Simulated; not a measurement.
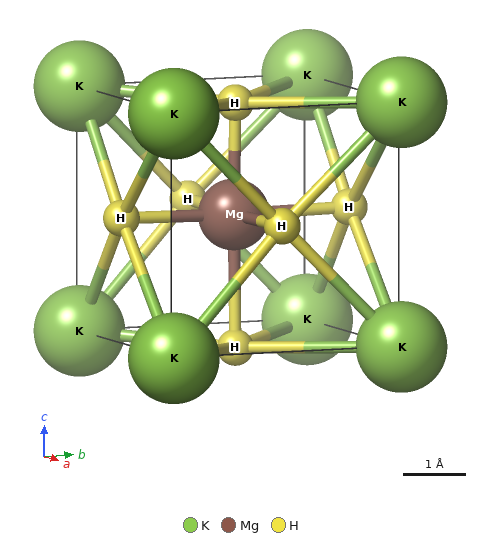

**Figure 1.** The input geometry (ball-and-stick view of the cell of the calculation, set on other vectors, seen slightly off an axis).

Single-point calculation, with input and output: KMgH3

KMgH3 (5 atoms in the cell), computed with DFT PBE, scalar-relativistic, plane waves, PAW, no spin polarisation.

The structure derives from an entry of the Crystallography Open Database. Figures and captions count atoms from 1; the log counts them from 0 in places.

Input
```yaml
crystal:
  lattice:
    - [4.025, 0.0, 0.0]
    - [0.0, 4.025, 0.0]
    - [0.0, 0.0, 4.025]
  atoms:
    - { symbol: K, position: [0.0283475959, 8.01612e-05, 0.0] }
    - { symbol: Mg, position: [0.4577639752, 0.5006793874, 0.5] }
    - { symbol: H, position: [-0.028538934, 0.5106272949, 0.5] }
    - { symbol: H, position: [0.4736959432, -0.0407453416, 0.5] }
    - { symbol: H, position: [0.4736959432, 0.5106272949, 0.0] }
basis:
  ecutwfc: 520.0
kpoints:
  mp_grid: { grid: [8, 8, 8] }
hamiltonian:
  xc: pbe
  pseudopotentials: { kind: paw }
scf:
  occupations: { method: gaussian, width: 0.05 }
output:
  forces: true
  stress: true
  eigenvalues: true
```

Machine: 1 thread of Arm Neoverse N1, 98 GiB of memory available, shared host.

Launch command:
```bash
dft run input.yaml --threads 1 --pin off --max-ram 2048MiB --backend cpu --events-out ev --progress --plain --runs-dir out
```

What the program printed
```
Engine: dft, aarch64-unknown-linux-gnu
Pseudopotentials: kind: paw
Pseudopotential: K, paw, valence charge 9, recommended cutoff 420 eV (normal), K.paw
Pseudopotential: Mg, paw, valence charge 10, recommended cutoff 420 eV (normal), Mg.paw
Pseudopotential: H, paw, valence charge 1, recommended cutoff 420 eV (normal), H.paw
Functional definition: PBE
  parameter kappa = 0.804
  parameter beta = 0.06672455060314922
  exchange = pbe_x(kappa = kappa, mu = beta*pi^2/3)
  correlation = pbe_c(beta = beta)
Crystal: 5 atoms, lattice volume = 65.208 Å³
Basis set: ecut = 520 eV, 1791 PW (Γ), exchange–correlation on 60×60×60 points (8 copies of the dense FFT grid, shifted against one another)
Bands: 16, of which v1, the nominal top of the filled ones, is band 11 counted from 1 (10 counted from 0)
Symmetry: 2 space group operations
Space group: Pm (ITA 6), of the structure as read, at distance tolerance 4.0e-5 Å
k-points: 170 of 512 (time reversal used)
Non-local potential: K, projectors of the file, l = 0: 3, l = 1: 2, l = 2: 2
Non-local potential: Mg, projectors of the file, l = 0: 3, l = 1: 2, l = 2: 1
Non-local potential: H, projectors of the file, l = 0: 2, l = 1: 1
PAW form: soft (Blöchl's): semilocal exchange-correlation on the pseudo side does not see the compensation charge
PAW one-centre angular grid: K, 110 points (default); XC on 64 Gauss nodes
PAW one-centre angular grid: Mg, 110 points (default); XC on 64 Gauss nodes
PAW one-centre angular grid: H, 110 points (default); XC on 64 Gauss nodes
Initial density: superposition of atomic densities (neutral atoms: chi_scale 0, normalization atom), corrected by the library's trained network
Initial wavefunctions: pseudopotential atomic-orbital guess
Functional: x = pbe(κ = 0.804, μ = 0.2195149727645171), c = pbe(β = 0.06672455060314922)
SCF iter   1: F=—  HF=-3510.357124 eV  |F-HF|=—  |Δ(HF+E_count)|=         —  Δρ=6.30e-4  dr2=2.14e-4  ethr=1.77e-3  ⟨swp⟩=5.7  Hψ=15159  notcnv=0
preconditioner: auto → Resta (q_TF=auto, 2.276 Å⁻¹)  ε∞=2.4  [insulator: Δε(μ)=2.431 eV  Ē_g=13.685 eV  σ=0.050 eV  W_gap=1.00  n_scr=18 (ndim 8)  ℏωp=15.9 eV  f_vac=0.000  D(μ)=0.00/eV (n_scr^D=0)  ε∞_Penn≈2.4]
SCF iter   2: F=—  HF=-3510.356204 eV  |F-HF|=—  |Δ(HF+E_count)|=   9.20e-4  Δρ=3.55e-4  dr2=7.98e-5  ethr=9.75e-7  ⟨swp⟩=3.0  Hψ=6222  notcnv=0
SCF iter   3: F=—  HF=-3510.356142 eV  |F-HF|=—  |Δ(HF+E_count)|=   6.14e-5  Δρ=1.22e-4  dr2=9.17e-6  ethr=3.63e-7  ⟨swp⟩=3.0  Hψ=4424  notcnv=0
automatic band count: iteration 3 solves 15 bands in place of 16: the levels show a gap, and the empty bands left out lie too high to hold charge; the band table lists the bands solved (type scf.n_extra_bands for more)
SCF iter   4: F=—  HF=-3510.356149 eV  |F-HF|=—  |Δ(HF+E_count)|=   6.17e-6  Δρ=4.43e-5  dr2=8.20e-7  ethr=4.17e-8  ⟨swp⟩=2.0  Hψ=3060  notcnv=0
iter 5 did not close the SCF: its close was put off for the readings that it lacked (scf_convergence_deferred on its scf_iter line)
SCF iter   5: F=-3510.356148 eV  HF=-3510.356149 eV  |F-HF|=1.62e-8  |Δ(HF+E_count)|=   8.32e-8  Δρ=9.00e-6  dr2=3.76e-8  ethr=3.73e-9  ⟨swp⟩=2.0  Hψ=4418  notcnv=0
SCF iter   6: F=-3510.356149 eV  HF=-3510.356149 eV  |F-HF|=2.32e-10  |Δ(HF+E_count)|=  9.65e-10  Δρ=1.30e-6  dr2=8.58e-10  ethr=1.71e-10  ⟨swp⟩=3.0  Hψ=9010  notcnv=0
SCF 1 converged in 6 iterations: F = -3510.356149 eV  dr2 = 8.58e-10
  greatest PAW one-centre occupation: 1.000 electrons in one spin orbital (limit 2), on the Mg atom at site 1 (counted from 0), in its partial waves of l = 0
```

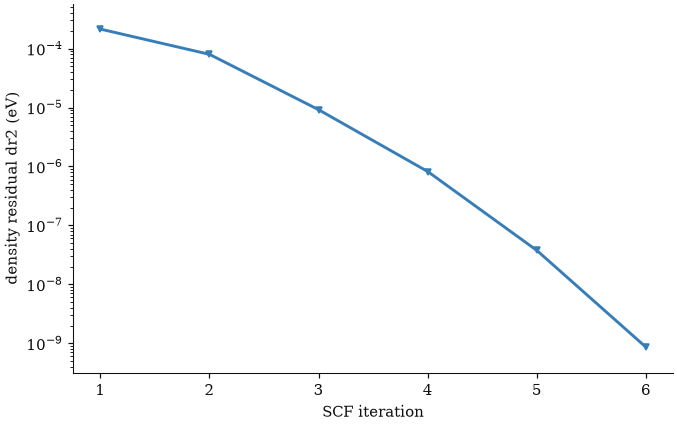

**Figure 2.** Convergence of the self-consistent field: density residual dr2 against the SCF iteration. The residual falls at every step.

```
SCF converged after 6 iterations
Free energy (F): -3510.356149 eV
Harris-Foulkes:  -3510.356149 eV  (|F-HF|=2.32e-10)
Internal energy: -3510.356149 eV  (E = F + TS)
E sigma→0 (E₀):  -3510.356149 eV
Fermi energy:    4.241338 eV
--- Per-component energies (eV) ---
  E_band       = -473.096971
  E_kinetic    = 371.932405
  E_local      = -2273.162249  (includes V_loc(G=0)·N_el)
  E_nonlocal   = 112.063538
  E_hartree    = 806.577629
  E_xc         = -192.162733
  E_vxc        = -238.498689  (∫ρ·V_xc dr)
  E_paw        = -1075.643209  (= ΣΔE_a)
  E_vpaw       = -58.586133  (= ΣTr[D̂ρ^β])
  E_aug_tail   = -0.000959  (compensation charges beyond the density's cutoff)
  E_ewald      = -1259.960570
  E_smearing   = -0.000000  (= −TS)
  E_closure    = 0.000000  (closes the sum)
  Σ components = -3510.356149   (vs F -3510.356149, Δ=0.00e0)
--- Forces (eV/Å), atoms counted from 1 ---
  atom   1  K     -0.53990149    -0.05525686     0.00000000
  atom   2  Mg     0.48596557    -0.37731518     0.00000000
  atom   3  H      0.00984985    -0.20716915     0.00000000
  atom   4  H      0.02472507     0.85150427     0.00000000
  atom   5  H      0.01937497    -0.21176426     0.00000000
  max |Σ_I F_I| component: 1.40e-5 eV/Å
--- Stress (GPa, compression-positive) ---
        0.398524       0.082188       0.000000
        0.082188       1.515088       0.000000
        0.000000       0.000000       0.477125
  P = ⅓ Tr σ = 0.7969 GPa (7.969 kbar)
--- Band table (eV; the first three rows and the last of 170) ---
  k-point 0: bands = ["-71.1794", "-37.9345", "-37.9322", "-37.9295", "-25.8865", "-9.3515", "-9.3507", "-9.3488", "-2.3766", "2.5787", "2.6389", "8.6652", "8.8277", "8.9019", "11.2773"]
  k-point 1: bands = ["-71.1794", "-37.9345", "-37.9324", "-37.9295", "-25.8847", "-9.3889", "-9.3481", "-9.3454", "-2.2283", "2.3468", "2.6833", "8.6293", "8.7684", "8.9715", "10.9948"]
  k-point 2: bands = ["-71.1794", "-37.9345", "-37.9329", "-37.9295", "-25.8804", "-9.4774", "-9.3407", "-9.3379", "-1.8087", "1.7086", "2.8145", "8.5460", "8.6226", "9.3325", "10.1279"]
  k-point 169: bands = ["-71.1793", "-37.9359", "-37.9336", "-37.9309", "-25.8523", "-9.4900", "-9.4888", "-9.4802", "0.9775", "1.0024", "1.0039", "5.4599", "8.7570", "8.7578", "8.8604"]
```

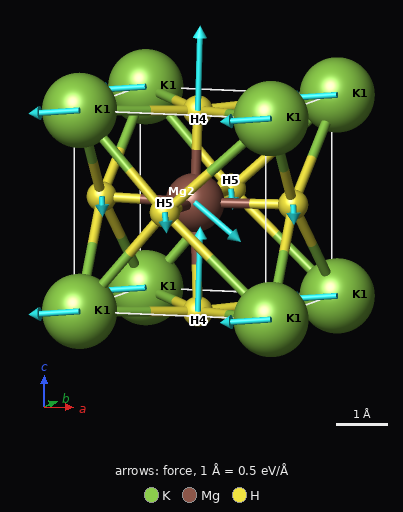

**Figure 3.** Forces on the atoms as teal arrows (ball-and-stick view of the cell of the calculation, set on other vectors, seen slightly off an axis; atoms are numbered from 1 in the order of the input). The largest act on H4 (0.85 eV/Å); Mg2 (0.62 eV/Å); K1 (0.54 eV/Å). The geometry is not a stationary point of this energy.

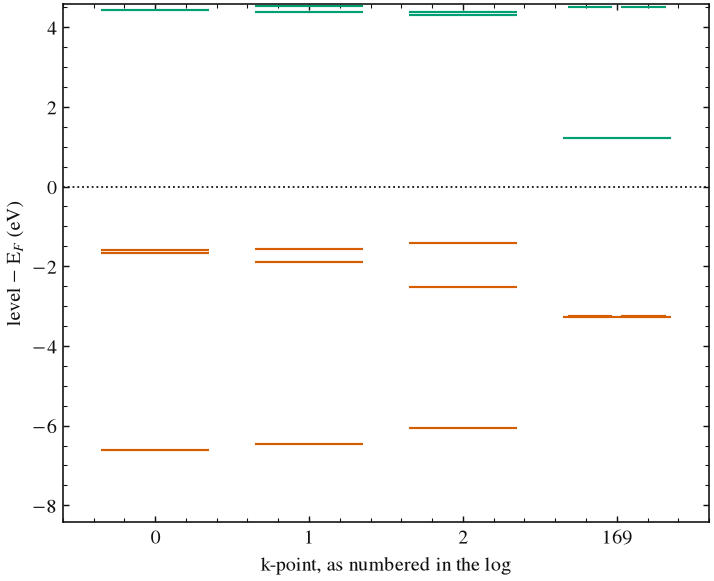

**Figure 4.** Kohn–Sham levels near the Fermi level (dotted) at the few k-points that the log prints; levels within 0.02 eV of each other stand side by side. Among these points the highest filled and lowest empty levels are 2.65 eV apart; the gap on the full mesh, 2.44 eV, has an edge at a point that isn't printed.

Results in brief

```json
{"quantity": "outcome", "value": "converged"}
{"quantity": "space group (tolerance 0.01 Å)", "value": "Pm (6)"}
{"quantity": "electrons treated", "value": "22"}
{"quantity": "free energy", "value": "−3510.3561 eV"}
{"quantity": "Fermi energy", "value": "4.241 eV"}
{"quantity": "gap on the k-point mesh", "value": "2.44 eV"}
{"quantity": "pressure", "value": "0.80 GPa"}
{"quantity": "largest force (length of the vector)", "value": "0.852 eV/Å"}
{"quantity": "wall time", "value": "37 s"}
{"quantity": "peak memory", "value": "0.51 GiB"}
```
